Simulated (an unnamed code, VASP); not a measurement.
# TePb: VASP beside the unnamed code

Aim: how closely do two programs agree when they are given the same cell, functional and k mesh? Valence electrons are named where the data sets of a main pair hold unlike numbers.

Main program and level: unnamed code; plane waves, with VASP 6.6.1 beside it; band structure at HSEsol and band structure at HSE06, spin-orbit coupling.

## Step 1: Set-up

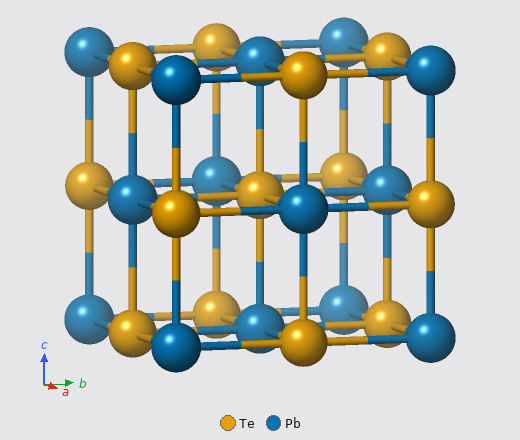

Start, viewed slightly off an axis; tellurium orange, lead blue. This picture shows the conventional cell, with its axes. Some periodic images of atoms are drawn too.

Structure file:

```cif
data_structure
_symmetry_space_group_name_H-M 'Fm-3m'
_symmetry_Int_Tables_number 225
_cell_length_a 6.4620
_cell_length_b 6.4620
_cell_length_c 6.4620
_cell_angle_alpha 90.000
_cell_angle_beta 90.000
_cell_angle_gamma 90.000
_cell_volume 269.84
loop_
_atom_site_label
_atom_site_type_symbol
_atom_site_symmetry_multiplicity
_atom_site_Wyckoff_symbol
_atom_site_fract_x
_atom_site_fract_y
_atom_site_fract_z
_atom_site_occupancy
Te1 Te 4 b 0.50000 0.00000 0.00000 1
Pb1 Pb 4 a 0.00000 0.00000 0.00000 1
```

## Step 2: unnamed code: band structure, HSEsol

The unnamed code runs on its default PAW (the set named soft_2) files.

The same path points are solved in both programs, so levels can be compared one by one.

The input, input.yaml:

```yaml
crystal:
  lattice:
    - [0.0, 3.231, 3.231]
    - [3.231, 0.0, 3.231]
    - [3.231, 3.231, 0.0]
  atoms:
    - { symbol: Te, position: [0.5, 0.5, 0.5] }
    - { symbol: Pb, position: [0.0, 0.0, 0.0] }
hamiltonian:
  xc:
    exchange: hjs_pbesol
    correlation: pbesol
    exx: { coeff: 0.25, omega: 0.2 }
  pseudopotentials: { kind: paw }
kpoints:
  mp_grid: { grid: [4, 4, 4] }
  band_path:
    path:
      - [0.0, 0.0, 0.0]
      - [0.5, 0.0, 0.5]
      - [0.5, 0.2, 0.7]
      - [0.4, 0.35, 0.75]
      - [0.15, 0.15, 0.3]
      - [0.2, 0.2, 0.2]
      - [0.5, 0.5, 0.5]
      - [0.55, 0.4, 0.55]
      - [0.6, 0.25, 0.65]
      - [0.5, 0.25, 0.75]
      - [0.5, 0.5, 0.5]
      - [0.375, 0.375, 0.75]
      - [0.5, 0.0, 0.5]
    npoints: 1
scf:
  occupations: { method: gaussian, width: 0.02 }
  n_extra_bands: 7
output:
  forces: true
  stress: true
  eigenvalues: true
  write_density: true
  write_potential: true
  elf: true
  volumetric_format: npy
```

Started as:

```console
$ dft run input.yaml --threads 4 --pin off --max-ram 9216MiB --backend cpu --events-out ev --progress --plain --runs-dir out
```

Numbers of over 12 decimals in the logs are rounded to 6 here.

Output:

```text
Warning: output.stress: scf.convergence.dr2_threshold = 1e-7 eV (the SCF's general default) is looser than the 2e-10 eV advised for a printed stress (1e-10 eV for each atom of the cell: 2). What an SCF threshold leaves in a stress goes as its square root, and in the free energy as the threshold itself, and one threshold admits the most on a small cell: [figures from the program's tests cut] Set scf.convergence.dr2_threshold to 2e-10 eV or tighter. The threshold is an SCF's pass mark: one that does not reach it within its budget of iterations ends unconverged, or closes short of it on a stop that the run arms, and scf.convergence.dr2_threshold's page says what that costs each kind of run
Warning: output.stress: scf.exx.energy_threshold = 1e-6 eV is looser than the 2e-8 eV advised for a stress under a hybrid functional (1e-8 eV for each atom of the cell: 2). Every SCF of the exchange loop can meet its threshold on dr2 while the loop round them stops early: no threshold on dr2 bounds what that leaves in the stress. Set scf.exx.energy_threshold to 2e-8 eV or tighter. The threshold is the loop's pass mark: a loop that does not reach it within its budget of cycles ends unconverged, and scf.exx.energy_threshold's page has the law
scf.n_extra_bands = 7 over 15 filled bands (N_el = 30.0): the run solves 22 bands
Engine: dft, x86_64-unknown-linux-gnu
Pseudopotentials: kind: paw
Pseudopotential: Te, paw, valence charge 16, recommended cutoff 420 eV (normal), Te.paw
Pseudopotential: Pb, paw, valence charge 14, recommended cutoff 420 eV (normal), Pb.paw
Functional definition: unnamed
  parameter a_1 = 0.25
  parameter omega_1 = 0.2/angstrom
  exchange = pbe_x(mu = 0.123457) + (-a_1)*hjs_pbesol_x_sr(omega_1) + a_1*exact_x_sr(omega_1)
  correlation = pbe_c(beta = 0.046)
Crystal: 2 atoms, lattice volume = 67.459 Å³
Basis set: ecut = 420 eV, 1363 PW (Γ), exchange–correlation on 64×64×64 points (8 copies of the dense FFT grid, shifted against one another)
Bands: 22, of which v1, the nominal top of the filled ones, is band 15 counted from 1 (14 counted from 0)
Symmetry: 48 space group operations
Space group: Fm-3m (ITA 225), of the structure as read, at distance tolerance 4.1e-5 Å
k-points: 8 of 64
Non-local potential: Te, projectors of the file, l = 0: 2, l = 1: 2, l = 2: 2, l = 3: 2
Non-local potential: Pb, projectors of the file, l = 0: 2, l = 1: 2, l = 2: 2, l = 3: 2
PAW form: soft (Blöchl's): semilocal exchange-correlation on the pseudo side does not see the compensation charge
PAW frozen core: Te, regenerated for the run's functional, and the local potential with it (the file was generated under x = pbe(κ = 0.804, μ = 0.219515), c = pbe(β = 0.066725))
PAW frozen core: Pb, regenerated for the run's functional, and the local potential with it (the file was generated under x = pbe(κ = 0.804, μ = 0.219515), c = pbe(β = 0.066725))
PAW one-centre angular grid: Te, 590 points (default); XC on 64 Gauss nodes
PAW one-centre angular grid: Pb, 590 points (default); XC on 64 Gauss nodes
Initial density: superposition of atomic densities (neutral atoms: chi_scale 0, normalization atom), corrected by the library's trained network
Initial wavefunctions: pseudopotential atomic-orbital guess
Functional: x = pbesol(κ = 0.804, μ = 0.123457), c = pbesol(β = 0.046), warm-up for x = hjs_pbesol + 0.25 (exact − hjs_pbesol) at short range (ω = 0.2 Å⁻¹), c = pbesol(β = 0.046)
SCF iter   1: F=—  HF=-18657.184601 eV  |F-HF|=—  |Δ(HF+E_count)|=         —  Δρ=2.19e-3  dr2=5.95e-3  ethr=1.77e-3  ⟨swp⟩=13.8  Hψ=877  notcnv=0
preconditioner: auto → none  [insulator: Δε(μ)=0.648 eV  Ē_g=16.908 eV  σ=0.020 eV  W_gap=1.00  n_scr=14 (ndim 8)  ℏωp=20.2 eV  f_vac=0.014  D(μ)=0.00/eV (n_scr^D=0)]
iter 2 solved again at ethr=1.67e-6 eV; its pass at ethr=1.98e-5 eV (dr2=5.00e-4 eV) is discarded
SCF iter   2: F=—  HF=-18657.183320 eV  |F-HF|=—  |Δ(HF+E_count)|=   1.28e-3  Δρ=7.75e-4  dr2=5.11e-4  ethr=1.67e-6  ⟨swp⟩=2.6  Hψ=842  notcnv=0  defer=6
SCF iter   3: F=—  HF=-18657.183250 eV  |F-HF|=—  |Δ(HF+E_count)|=   6.96e-5  Δρ=3.60e-4  dr2=6.69e-5  ethr=1.67e-6  ⟨swp⟩=4.0  Hψ=347  notcnv=0  defer=2
SCF iter   4: F=-18657.183280 eV  HF=-18657.183278 eV  |F-HF|=2.75e-6  |Δ(HF+E_count)|=   2.74e-5  Δρ=1.43e-4  dr2=1.16e-5  ethr=2.23e-7  ⟨swp⟩=3.0  Hψ=322  notcnv=0  defer=2
SCF 1 stopped early in 4 iterations: F = -18657.183280 eV  dr2 = 1.16e-5
  greatest PAW one-centre occupation: 0.998 electrons in one spin orbital (limit 2), on the Te atom at site 0 (counted from 0), in its partial waves of l = 2
Initial density: handed on by an earlier stage of this run
Initial wavefunctions: those handed on with the density
Functional: x = hjs_pbesol + 0.25 (exact − hjs_pbesol) at short range (ω = 0.2 Å⁻¹), c = pbesol(β = 0.046)
Exchange kernel: α = 0.2500, screened, ω = 0.2000 Å⁻¹, Wigner–Seitz truncation, v(0) = 1120.4729 eV·Å³, q-mesh 4×4×4, nearest image of the exchange supercell L = 18.28 Å, pair-density grid 18×18×18, without the augmentation charges, whose exchange is taken in its separable form by FFT convolution over the k-point mesh (sized by the pseudopotential files, 25×25×25 at the most), smooth part of the exact exchange by density-matrix convolution
Frozen-core exchange: fock
SCF iter   1: F=—  HF=-18725.327759 eV  |F-HF|=—  |Δ(HF+E_count)|=         —  Δρ=5.06e-3  dr2=1.71e-2  ethr=3.86e-7  ⟨swp⟩=8.6  Hψ=900  notcnv=0
preconditioner: auto → none  [insulator: Δε(μ)=1.059 eV  Ē_g=18.805 eV  σ=0.020 eV  W_gap=1.00  n_scr=14 (ndim 8)  ℏωp=20.2 eV  f_vac=0.010  D(μ)=0.00/eV (n_scr^D=0)]
SCF iter   2: F=—  HF=-18725.322030 eV  |F-HF|=—  |Δ(HF+E_count)|=   5.73e-3  Δρ=1.63e-3  dr2=1.83e-3  ethr=3.86e-7  ⟨swp⟩=4.5  Hψ=632  notcnv=0
SCF iter   3: F=—  HF=-18725.327132 eV  |F-HF|=—  |Δ(HF+E_count)|=   5.10e-3  Δρ=1.01e-3  dr2=8.07e-4  ethr=3.86e-7  ⟨swp⟩=4.0  Hψ=537  notcnv=0
SCF iter   4: F=—  HF=-18725.326877 eV  |F-HF|=—  |Δ(HF+E_count)|=   2.55e-4  Δρ=2.03e-4  dr2=3.22e-5  ethr=3.86e-7  ⟨swp⟩=3.6  Hψ=380  notcnv=0
SCF iter   5: F=—  HF=-18725.326960 eV  |F-HF|=—  |Δ(HF+E_count)|=   8.28e-5  Δρ=1.07e-4  dr2=1.89e-5  ethr=5.03e-8  ⟨swp⟩=3.9  Hψ=343  notcnv=0
SCF iter   6: F=-18725.326954 eV  HF=-18725.326954 eV  |F-HF|=6.83e-7  |Δ(HF+E_count)|=   5.40e-6  Δρ=1.96e-5  dr2=2.63e-6  ethr=5.03e-8  ⟨swp⟩=3.5  Hψ=328  notcnv=0
SCF 2 stopped early in 6 iterations: F = -18725.326954 eV  dr2 = 2.63e-6
hybrid outer 1: dexx = +5.836e-3 eV, tail = 5.48e-5 eV
Exchange kernel: α = 0.2500, screened, ω = 0.2000 Å⁻¹, Wigner–Seitz truncation, v(0) = 1120.4729 eV·Å³, q-mesh 4×4×4, nearest image of the exchange supercell L = 18.28 Å, pair-density grid 18×18×18, without the augmentation charges, whose exchange is taken in its separable form by FFT convolution over the k-point mesh (sized by the pseudopotential files, 25×25×25 at the most), smooth part of the exact exchange by density-matrix convolution
Frozen-core exchange: fock
SCF iter   1: F=—  HF=-18725.326925 eV  |F-HF|=—  |Δ(HF+E_count)|=         —  Δρ=3.61e-5  dr2=1.23e-6  ethr=9.13e-7  ⟨swp⟩=4.2  Hψ=425  notcnv=0
preconditioner: auto → none  [insulator: Δε(μ)=1.069 eV  Ē_g=18.789 eV  σ=0.020 eV  W_gap=1.00  n_scr=14 (ndim 8)  ℏωp=20.2 eV  f_vac=0.010  D(μ)=0.00/eV (n_scr^D=0)]
SCF iter   2: F=—  HF=-18725.326925 eV  |F-HF|=—  |Δ(HF+E_count)|=   1.79e-7  Δρ=7.31e-6  dr2=4.84e-8  ethr=3.85e-9  ⟨swp⟩=4.0  Hψ=424  notcnv=0
SCF iter   3: F=—  HF=-18725.326925 eV  |F-HF|=—  |Δ(HF+E_count)|=   1.78e-7  Δρ=4.34e-6  dr2=2.22e-8  ethr=3.51e-11  ⟨swp⟩=4.6  Hψ=571  notcnv=0  defer=1
SCF iter   4: F=-18725.326925 eV  HF=-18725.326925 eV  |F-HF|=6.55e-11  |Δ(HF+E_count)|=   6.20e-9  Δρ=1.17e-6  dr2=4.14e-10  ethr=3.51e-11  ⟨swp⟩=3.5  Hψ=374  notcnv=0
SCF 3 converged in 4 iterations: F = -18725.326925 eV  dr2 = 4.14e-10
  Residual-converged pass: ⟨swp⟩=3.0  Hψ=372  notcnv=0  max |occ|·‖R‖ = 2.3e-6 eV (tolerance 2.4e-6 eV)  dr2=4.19e-10  dr2_onsite=8.06e-11  max |Δocc| = 3.5e-320
hybrid outer 2: dexx = +1.936e-7 eV, tail = 6.45e-9 eV, Δε = 2.48e-3 eV (about 5.80e-5 eV left of the loop's levels)
NSCF: frozen V_eff on 13 k-points
hybrid SCF converged: 2 outer / 10 inner (+4 warm-up), last move |dexx| = 1.94e-7 eV, tail = 6.45e-9 eV
Stability not checked: this state was not tested for a lower state beside it, because the functional holds exact exchange (a hybrid, or Hartree-Fock), whose exchange loop this test does not read (fock_operator; see scf.lower_state_search)
Free energy (F): -18725.326925 eV
Frozen-core exchange: fock
Harris-Foulkes:  -18725.326925 eV  (|F-HF|=6.55e-11)
Internal energy: -18725.326925 eV  (E = F + TS)
E sigma→0 (E₀):  -18725.326925 eV
Fermi energy:    8.856104 eV
--- Per-component energies (eV) ---
  E_band       = -375.856868
  E_kinetic    = 467.801014
  E_local      = -2389.162296  (includes V_loc(G=0)·N_el)
  E_nonlocal   = 43.950781
  E_hartree    = 1255.793476
  E_xc         = -274.266032
  E_vxc        = -189.961555  (∫ρ·V_xc dr)
  E_exx        = -76.901157  (= α·E_x^exact, valence–valence)
  E_paw        = -14900.099991  (= ΣΔE_a)
  E_vpaw       = -666.269917  (= ΣTr[D̂ρ^β])
  E_aug_tail   = -0.000150  (compensation charges beyond the density's cutoff)
  E_ewald      = -2852.919164
  E_core_change = 0.476597  (= ΣΔE_core)
  E_smearing   = -0.000000  (= −TS)
  E_closure    = -0.000001  (closes the sum)
  Σ components = -18725.326925   (vs F -18725.326925, Δ=-3.64e-12)
--- Forces (eV/Å), atoms counted from 1 ---
  atom   1  Te     0.00000000    -0.00000000     0.00000000
  atom   2  Pb    -0.00000000     0.00000000    -0.00000000
  max |Σ_I F_I| component: 2.70e-30 eV/Å
--- Stress (GPa, compression-positive) ---
       -0.507396       0.000000      -0.000000
       -0.000000      -0.507396       0.000000
        0.000000       0.000000      -0.507396
  P = ⅓ Tr σ = -0.5074 GPa (-5.074 kbar)
--- Band table (eV; the first three rows and the last of 8) ---
  k-point 0: bands = [... 11 lower, 2.3845, 6.7421, 6.7421, 6.7421, 13.0373, 13.0373, 13.0373, 14.6969, ... 3 higher]
  k-point 1: bands = [... 11 lower, 0.6910, 6.9223, 6.9223, 7.6115, 10.8644, 11.2129, 11.2129, 14.8370, ... 3 higher]
  k-point 2: bands = [... 11 lower, -1.1188, 7.2256, 7.2256, 8.3214, 9.3908, 9.9300, 9.9300, 17.3841, ... 3 higher]
  k-point 7: bands = [... 11 lower, -0.3858, 4.0210, 4.0210, 7.8662, 10.3975, 14.1560, 14.1560, 15.9310, ... 3 higher]
```

Wall time 21 s (4 threads of AMD EPYC 9R14 (Zen 4), shared host); peak memory 0.97 GiB; 76 s of CPU time.

Reading the cycles: dr2 is the Hartree energy of the density residual (eV), the measure of convergence; HF is the Harris–Foulkes estimate of the energy, which meets the free energy F at convergence.

(Part 1 of 3 ends here.)

[Lines on the potential files, build, host, timing and source positions are cut from VASP's logs without a mark.]

[Logs are printed without paths, hosts, clocks, repeated set-up lines and the standing remarks that a program may print on its own settings, such as how far it seeks lower states.]

[Hosts, paths, dates, database ids (printed as entryN), source tags and the programs' standing remarks are cut or masked in the printed files.]
